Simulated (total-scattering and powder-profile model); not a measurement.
# EuZn₂As₂: G(r) from the crystal structure

EuZn₂As₂ in the trigonal space group P3̄m1, with a = 4.207 Å and c = 7.088 Å (computed by DFT). G(r) = 4πr(ρ(r) − ρ₀) was simulated for X-rays from the atoms' positions and thermal motion, cut at Q = 27 Å⁻¹ as a measurement would be.

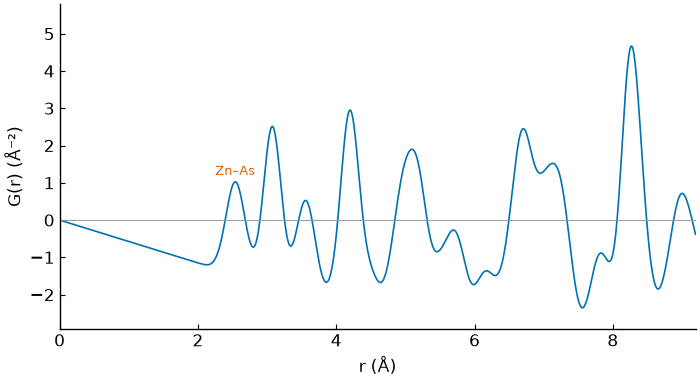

The first peak, at 2.54 Å, comes from Zn–As pairs: in the structure Zn has four As neighbours at 2.53 to 2.59 Å. Next come Zn–Zn pairs at 3.07 Å and Eu–As pairs at 3.08 Å. With X-rays a pair counts by the product of its electrons: Eu–Eu weighs 4.4 times as much as Zn–Zn. Below the first distance there are no pairs, so G(r) falls along −4πρ₀r, here with ρ₀ = 0.046 atoms/Å³.

| pair | distance (Å) | neighbours per first atom |
| --- | --- | --- |
| Zn–As | 2.53 to 2.59 | 4 |
| Zn–Zn | 3.07 | 3 |
| Eu–As | 3.08 | 6 |
| Eu–Zn | 3.56 | 6 |
| As–As | 4.10 to 4.21 | 9 |
| Eu–Eu | 4.21 | 6 |
| Zn–Zn | 4.21 | 6 |
